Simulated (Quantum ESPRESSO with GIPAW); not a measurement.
## Solid-state NMR of WO3 by GIPAW

Wanted: NMR shieldings for each site of WO3.

Program: Quantum ESPRESSO with GIPAW 8.0dev (patched build). Level of theory: DFT, PBEsol, plane-wave PAW (pslibrary 1.0.0 recipes), scalar-relativistic, GIPAW; a patched development version of the program. Results are calculated unless marked as measured.

**1. Starting point**

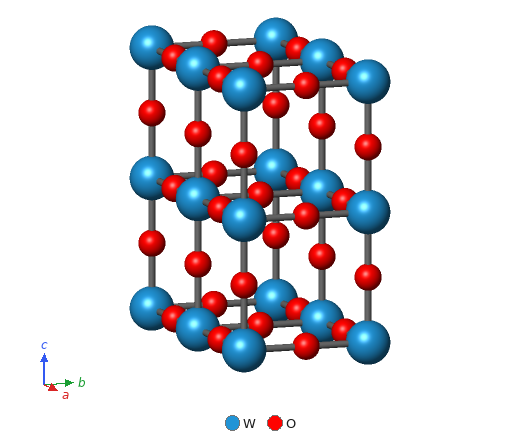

The cell as given, slightly off an axis (tungsten blue, oxygen red). 2×1×2 cells are drawn. Some periodic images of atoms are drawn too.

The cell is a computed entry of the Materials Project; it need not be the form that is stable at ambient conditions.

**2. Ground state**

GIPAW is a response on top of the ground state, so the wavefunctions come first. Their errors pass straight into the induced current, hence the tight threshold. No empty states are asked for: the response is solved without them. The mesh has a spacing of 0.14 Å⁻¹ at most. The PAW files were made with ld1.x from the pslibrary 1.0.0 recipes, with GIPAW reconstruction switched on.

Contents of scf.in:

```
&control
  calculation = 'scf'
  prefix = 'x'
  outdir = './tmp/'
  pseudo_dir = './'
/
&system
  ibrav = 0
  nat = 4
  ntyp = 2
  ecutwfc = 60
  ecutrho = 480
  nbnd = 16
/
&electrons
  conv_thr = 1.0d-10
  mixing_beta = 0.7
  electron_maxstep = 100
/
ATOMIC_SPECIES
  W 183.840 W.pbesol-spn-kjpaw_psl.1.0.0-gipaw.UPF
  O 15.999 O.pbesol-n-kjpaw_psl.1.0.0-gipaw.UPF
CELL_PARAMETERS angstrom
  3.80620475 0.00000000 0.00000000
  0.00000000 3.80620475 0.00000000
  0.00000000 0.00000000 3.80620475
ATOMIC_POSITIONS crystal
  W 0.00000000 0.00000000 0.00000000
  O 0.50000000 0.00000000 0.00000000
  O 0.00000000 0.50000000 0.00000000
  O 0.00000000 0.00000000 0.50000000
K_POINTS automatic
  12 12 12 1 1 1
```

Command:

```bash
mpirun -np 4 pw.x -nk 4 -in scf.in > scf.out
```

The log of the run:

```text
[...]
as large as its charge; the limit is 4.5
     Functions over the limit replaced by smooth ones with the moment of the charge, as mend_augmentation asks: 2
     This moves results (see INPUT_PW). Waves and levels in the save fit builds from 8.0dev_s219 on
     using ibrav=0 with symmetry is DISCOURAGED, use correct ibrav instead

     bravais-lattice index     =            0
     lattice parameter (alat)  =       7.1927  a.u.
     unit-cell volume          =     372.1115 (a.u.)^3
     number of atoms/cell      =            4
     number of atomic types    =            2
     number of electrons       =        32.00
     number of Kohn-Sham states=           16
     kinetic-energy cutoff     =      60.0000  Ry
     charge density cutoff     =     480.0000  Ry
     scf convergence threshold =      1.0E-10
     mixing beta               =       0.7000
     number of iterations used =            8  plain     mixing
     Exchange-correlation= SLA-PW-PSX-PSC
                           (   1   4  10   8   0   0   0)
[...]
W                14.00   183.84000     W ( 1.00)
     O                 6.00    15.99900     O ( 1.00)

     48 Sym. Ops., with inversion, found
[...]
number of k points=    56
[...]
Dense  grid:    66299 G-vectors     FFT dimensions: (  54,  54,  54)

     Smooth grid:    23439 G-vectors     FFT dimensions: (  36,  36,  36)

     Initial potential from superposition of free atoms

     starting charge      31.9995, renormalised to      32.0000
     Starting wfcs are   25 randomized atomic wfcs

     Self-consistent Calculation

     iteration #  1     ecut=    60.00 Ry     beta= 0.70
     Davidson diagonalization with overlap
     ethr =  1.00E-02,  avg # of iterations =  1.6

     total energy              =    -873.38705102 Ry
     estimated scf accuracy    <       1.85240687 Ry

     iteration #  2     ecut=    60.00 Ry     beta= 0.70
     Davidson diagonalization with overlap
     ethr =  5.79E-03,  avg # of iterations =  9.5

     total energy              =    -873.85318145 Ry
     estimated scf accuracy    <       4.45099634 Ry

     iteration #  3     ecut=    60.00 Ry     beta= 0.70
     Davidson diagonalization with overlap
     ethr =  5.79E-03,  avg # of iterations =  2.4

     total energy              =    -873.06577832 Ry
     estimated scf accuracy    <       1.50481009 Ry

[...]
c_bands:  2 eigenvalues not converged
[...]
c_bands:  1 eigenvalues not converged
     c_bands:  1 eigenvalues not converged
[...]
c_bands: 5 eigenvalues not converged on the other pools
[...]
c_bands: 2 eigenvalues not converged on the other pools
[...]
c_bands: 36 eigenvalues not converged on the other pools
[...]
c_bands: 2 eigenvalues not converged on the other pools
[...]
c_bands:  3 eigenvalues not converged
     c_bands:  3 eigenvalues not converged
     c_bands: 62 eigenvalues not converged on the other pools
[...]
total energy              =    -874.52172257 Ry
[...]
iteration # 55     ecut=    60.00 Ry     beta= 0.70
     Davidson diagonalization with overlap
     ethr =  3.49E-11,  avg # of iterations =  2.4

     total energy              =    -874.52172257 Ry
     estimated scf accuracy    <          4.2E-09 Ry

     iteration # 56     ecut=    60.00 Ry     beta= 0.70
     Davidson diagonalization with overlap
     ethr =  1.32E-11,  avg # of iterations =  6.3

     End of self-consistent calculation
     [one-electron energies left out]

!    total energy              =    -874.52172257 Ry
     total all-electron energy =    -32726.730743 Ry
     estimated scf accuracy    <          9.3E-11 Ry

     The total energy is the sum of the following terms:
     one-electron contribution =    -118.35554049 Ry
     hartree contribution      =      73.49205274 Ry
     xc contribution           =     -61.65200213 Ry
     ewald contribution        =    -144.13435746 Ry
     one-center paw contrib.   =    -623.87187523 Ry

     convergence has been achieved in  56 iterations
[...]
JOB DONE.
```

Wall time 81 s (4 MPI ranks of Arm Neoverse V2, shared host); peak memory 0.64 GiB.

It converged in 56 cycles to an estimated accuracy of 9e-11 Ry, on 56 irreducible k-points.

**3. GIPAW: job nmr**

The job finds the current that a weak uniform field induces (applied as a long wave, q_gipaw) and the field that this current makes at each nucleus. On atoms with p or d valence electrons much of the paramagnetic part arises close to the nucleus, where the PAW partial waves rebuild the true states. pawproj makes the reconstruction use the PAW data sets' own projectors.

Contents of nmr.in:

```
&inputgipaw
  job = 'nmr'
  prefix = 'x'
  tmp_dir = './tmp/'
  restart_mode = 'from_scratch'
  verbosity = 'low'
  q_gipaw = 0.01
  spline_ps = .true.
  conv_threshold = 1.0d-11
  use_nmr_macroscopic_shape = .false.
  pawproj(1) = .true.
  pawproj(2) = .true.
/
```

Command:

```bash
mpirun -np 4 gipaw.x -in nmr.in > nmr.out
```

The log of the run:

```text
[banner, memory and clock lines left out]
[a note of our patched build left out]

     Parallelizing q-star over 1 images

     IMPORTANT: XC functional enforced from input :
     Exchange-correlation= PBESOL
                           (   1   4  10   8   0   0   0)
     Any further DFT definition will be discarded
     Please, verify this is what you really want

     In W.pbesol-spn-kjpaw_psl.1.0.0-gipaw.UPF the largest augmentation function (projectors 4 and 5, L = 1) is 9.4 times
     as large as its charge; the limit is 4.5
     Functions over the limit replaced by smooth ones with the moment of the charge, as in the saved run: 2

[...]
alpha_pv=    149.6426 eV

     spline_ps is .false., expect some extrapolation errors

     q-space interpolation up to    72.00 Rydberg

     GIPAW job: nmr
     NMR macroscopic correction: no
[...]
Computing the magnetic susceptibility     isolve=0    ethr=  0.1000E-10
     Starting from scratch
     k-point #    1 of    56      pool #  1    cpu time:       0.7
[...]
End of magnetic susceptibility calculation

     f-sum rule (1st term):
           -33.3595          0.0000          0.0000
             0.0000        -33.3595          0.0000
             0.0000          0.0000        -33.3595

     f-sum rule (2nd term):
            -0.8145          0.0000          0.0000
             0.0000         -0.8145          0.0000
             0.0000          0.0000         -0.8145

     f-sum rule (should be   -34.1741):
           -34.1740          0.0000          0.0000
             0.0000        -34.1740          0.0000
             0.0000          0.0000        -34.1740

[... susceptibilities left out ...]
     Contributions to the NMR chemical shifts: -------------------------------

     Macroscopic shape contribution in ppm:                    0.00
             0.0000          0.0000          0.0000
             0.0000          0.0000          0.0000
             0.0000          0.0000          0.0000

     Core contribution in ppm:

     Atom  1  W   pos: (  0.000000  0.000000  0.000000)  core sigma:        9356.58
     Atom  2  O   pos: (  0.500000  0.000000  0.000000)  core sigma:         270.50
     Atom  3  O   pos: (  0.000000  0.500000  0.000000)  core sigma:         270.50
     Atom  4  O   pos: (  0.000000  0.000000  0.500000)  core sigma:         270.50

     Bare contribution in ppm:

     Atom  1  W   pos: (  0.000000  0.000000  0.000000)  bare sigma:         -46.17
[...]
Atom  2  O   pos: (  0.500000  0.000000  0.000000)  bare sigma:        -111.72
[...]
Atom  3  O   pos: (  0.000000  0.500000  0.000000)  bare sigma:        -111.72
[...]
Atom  4  O   pos: (  0.000000  0.000000  0.500000)  bare sigma:        -111.72
[...]
Diamagnetic contribution in ppm:

     Atom  1  W   pos: (  0.000000  0.000000  0.000000)  dia sigma:         -73.50
[...]
Atom  2  O   pos: (  0.500000  0.000000  0.000000)  dia sigma:          17.60
[...]
Atom  3  O   pos: (  0.000000  0.500000  0.000000)  dia sigma:          17.60
[...]
Atom  4  O   pos: (  0.000000  0.000000  0.500000)  dia sigma:          17.60
[...]
Paramagnetic contribution in ppm:

     Atom  1  W   pos: (  0.000000  0.000000  0.000000)  para sigma:      -12439.37
[...]
Atom  2  O   pos: (  0.500000  0.000000  0.000000)  para sigma:        -321.86
[...]
Atom  3  O   pos: (  0.000000  0.500000  0.000000)  para sigma:        -321.86
[...]
Atom  4  O   pos: (  0.000000  0.000000  0.500000)  para sigma:        -321.86
[...]
Paramagnetic US occ-occ contribution in ppm:

     Atom  1  W   pos: (  0.000000  0.000000  0.000000)  para_oo sigma:         -59.77
[...]
Atom  2  O   pos: (  0.500000  0.000000  0.000000)  para_oo sigma:           3.31
[...]
Atom  3  O   pos: (  0.000000  0.500000  0.000000)  para_oo sigma:           3.31
[...]
Atom  4  O   pos: (  0.000000  0.000000  0.500000)  para_oo sigma:           3.31
[...]
Paramagnetic US L_R Q_R contribution in ppm:

     Atom  1  W   pos: (  0.000000  0.000000  0.000000)  para_lq sigma:        4319.23
[...]
Atom  2  O   pos: (  0.500000  0.000000  0.000000)  para_lq sigma:        -224.88
[...]
Atom  3  O   pos: (  0.000000  0.500000  0.000000)  para_lq sigma:        -224.88
[...]
Atom  4  O   pos: (  0.000000  0.000000  0.500000)  para_lq sigma:        -224.88
[...]
Total NMR chemical shifts in ppm: ---------------------------------------
     (adopting the Simpson convention for anisotropy and asymmetry)-----------

     Atom  1  W   pos: (  0.000000  0.000000  0.000000)  Total sigma:        1057.00
          1056.9960         -0.0000         -0.0000
             0.0000       1056.9960         -0.0000
            -0.0000         -0.0000       1056.9960

     W       1    anisotropy:     -0.00    eta:    0.0000
[...]
Atom  2  O   pos: (  0.500000  0.000000  0.000000)  Total sigma:        -367.04
           -89.5138         -0.0000          0.0000
             0.0000       -505.7990         -0.0000
             0.0000         -0.0000       -505.7990

     O       2    anisotropy:    416.29    eta:    0.0000
[...]
Atom  3  O   pos: (  0.000000  0.500000  0.000000)  Total sigma:        -367.04
[... its tensor is left out ...]
     Atom  4  O   pos: (  0.000000  0.000000  0.500000)  Total sigma:        -367.04
[... its tensor is left out ...]
```

Run time: 6.2 min. Hardware: 4 MPI ranks; peak memory 0.36 GiB; 25 min of CPU time.

The f-sum rule is met to 1.0e-4 of 34.2 (2.9e-4 %). Converged shieldings require that this miss be small, but a small miss does not prove them. This build smooths some augmentation functions of the files as it reads them, which, it says, moves results; by how much was not measured here.

From the symmetric part of each tensor, with principal values σ11 ≤ σ22 ≤ σ33: σ_iso is their mean, the span is σ33 − σ11 and the skew 3(σ_iso − σ22)/span. (gipaw.x prints an anisotropy in another convention.)

| site | atom no. | atoms in cell | σ_iso (ppm) | span (ppm) | skew |
| --- | --- | --- | --- | --- | --- |
| W | 1 | 1 | 1057 | 0 | - |
| O | 2 | 3 | -367.0 | 416.3 | 1.00 |

The macroscopic shape term is switched off. For a spherical sample the valence susceptibility of this run would add about -4 ppm to every site, a rough estimate, since the susceptibility converges slowly and lacks part of the PAW terms. Differences within the crystal don't depend on it, but shieldings of different compounds can't be compared to better than a few ppm without it.

W sits on cubic site symmetry, where the tensor must be isotropic. An axis of order three or more runs through O, so two principal values coincide and the skew is ±1. In this run the largest span is that of O (site symmetry 4/mmm), with principal values -505.8, -505.8 and -89.5 ppm.

How the isotropic values are made up (ppm). The core part is that of the free atom's core; bare is the current of the smooth valence states; the last two are what the PAW spheres add to the diamagnetic and the paramagnetic current:

| site | core | bare | reconstruction, dia | reconstruction, para |
| --- | --- | --- | --- | --- |
| W | 9356.6 | -46.2 | -73.5 | -8179.9 |
| O | 270.5 | -111.7 | 17.6 | -543.4 |

17O also has a quadrupolar coupling here. It is not given: on PAW files the efg job of this gipaw.x leaves out the augmentation charge of neighbouring atoms and can miss by tens of per cent.

**4. Sites, surroundings and shifts**

Covalently bonded atoms count as neighbours within 1.18 times the sum of their radii. Otherwise a cation's neighbours lie within 1.2 times its shortest bond (1.3 for large cations, each anion's radius taken off where they differ), and an anion's are the cations that count it.

| site | atom no. | atoms in cell | surroundings | bonds (Å) | σ_iso (ppm) |
| --- | --- | --- | --- | --- | --- |
| W | 1 | 1 | WO6 | 1.903 | 1057 |
| O | 2 | 3 | bound to W2 | 1.903 | -367.0 |

**5. Other settings and structures**

Each row names what was changed: another mesh tests the sampling of the zone; another functional shows how far the paramagnetic term hangs on the exchange-correlation form; another cutoff tests the basis.

Changes of σ_iso (ppm) against the run above (PBEsol, cutoffs 60 and 480 Ry, mesh 12×12×12, 30 min). Times are CPU times of pw.x and gipaw.x together, on 4 MPI ranks of Arm Neoverse V2, shared host; on a shared host they are rough.

| run | CPU time | f-sum miss | W | O |
| --- | --- | --- | --- | --- |
| mesh 15×15×15 | 62 min | 0.0012 | +5.0 | +3.4 |
| PBE | 30 min | 3.0e-4 | +71.5 | +14.3 |
| cutoffs 45 and 480 Ry | 15 min | 7.0e-4 | +4.8 | -0.8 |

The largest move is +71.5 ppm, on W, from PBE.

**6. A bad input**

For contrast, the same job on a spoilt input.

Edit nmr.in of step 3 so:

```diff
@@ -6,3 +6,3 @@
   verbosity = 'low'
-  q_gipaw = 0.01
+  q_gipaw = 1.0d-05
   spline_ps = .true.
```

The log of the run:

```text
[banner, memory and clock lines left out]
[a note of our patched build left out]

     Parallelizing q-star over 1 images

     IMPORTANT: XC functional enforced from input :
     Exchange-correlation= PBESOL
                           (   1   4  10   8   0   0   0)
     Any further DFT definition will be discarded
     Please, verify this is what you really want

     In W.pbesol-spn-kjpaw_psl.1.0.0-gipaw.UPF the largest augmentation function (projectors 4 and 5, L = 1) is 9.4 times
     as large as its charge; the limit is 4.5
     Functions over the limit replaced by smooth ones with the moment of the charge, as in the saved run: 2

[...]
alpha_pv=    149.6426 eV

     spline_ps is .false., expect some extrapolation errors

     q-space interpolation up to    72.00 Rydberg

     GIPAW job: nmr
     NMR macroscopic correction: no
[...]
Computing the magnetic susceptibility     isolve=0    ethr=  0.1000E-10
     Starting from scratch
     k-point #    1 of    56      pool #  1    cpu time:       0.7
[...]
Paramagnetic US L_R Q_R contribution in ppm:

     Atom  1  W   pos: (  0.000000  0.000000  0.000000)  para_lq sigma:        4319.23
[...]
Atom  2  O   pos: (  0.500000  0.000000  0.000000)  para_lq sigma:        -224.88
[...]
Atom  3  O   pos: (  0.000000  0.500000  0.000000)  para_lq sigma:        -224.88
[...]
Atom  4  O   pos: (  0.000000  0.000000  0.500000)  para_lq sigma:        -224.88
[...]
Total NMR chemical shifts in ppm: ---------------------------------------
     (adopting the Simpson convention for anisotropy and asymmetry)-----------

     Atom  1  W   pos: (  0.000000  0.000000  0.000000)  Total sigma:        1003.77
[...]
W       1    anisotropy:     -0.00    eta:    0.0000
[...]
Atom  2  O   pos: (  0.500000  0.000000  0.000000)  Total sigma:        -373.10
[...]
O       2    anisotropy:    432.41    eta:    0.0000
[...]
Atom  3  O   pos: (  0.000000  0.500000  0.000000)  Total sigma:        -373.10
[...]
Atom  4  O   pos: (  0.000000  0.000000  0.500000)  Total sigma:        -373.10
[...]
```

The job ended after 5.9 min (4 MPI ranks; peak memory 0.36 GiB).

The run ends without an error, but the fault (a field wave vector far too short) moves σ_iso of W by -53.2 ppm (both without the shape term); the f-sum rule is missed by 2.0e-4 electrons. Its numbers are not to be used. The result is a difference divided by q, so numerical noise grows.

**7. Summary of results**

```yaml
17o_shielding_without_shape_term: -367.0 ppm
183w_shielding_without_shape_term: 1057 ppm
```

In words: 17O has one site (bound to W2), with isotropic shielding -367.0 ppm (shape term left out). A shift needs a reference, δ = σ_ref − σ, fixed on measured compounds; for 17O of this kind at this level too few were at hand, or they scattered too widely about a line, so none is given. Going to mesh 15×15×15 changes no isotropic shielding by more than 5 ppm, a first measure of the error left in that respect. A higher cutoff was not carried through on these files. The cheaper run with cutoffs 45 and 480 Ry takes about 50 % of the time and is off by 0.81 ppm on O, and by 4.9 ppm at most. The largest change with the functional is 71.5 ppm in absolute shielding; part of that drops out once each functional has its own reference line. Spin-orbit coupling is missing, which matters for W and for the light atoms bound to such centres. The scalar-relativistic files are used with non-relativistic response operators, which weighs most on the heavy atoms' own shieldings. This build of gipaw.x prints that it is not audited and that its numbers are no references by themselves. It also reports spline_ps as false although the input sets it; why was not traced. pw.x warned of eigenvalues not converged in some cycles of 4 ground-state runs, which then met the threshold.

[Banner, clock, file and message-heading lines were taken out of the pw.x and gipaw.x logs.]

[Logs are printed without paths, hosts, clocks, repeated set-up lines and the standing remarks that a program may print on its own settings, such as how far it seeks lower states.]

[Hosts, paths, dates, database ids (printed as entryN), source tags and the programs' standing remarks are cut or masked in the printed files.]

[Where no reference line passes its bar on scatter, no shift is given, so a measured shift of this compound may stand uncompared.]
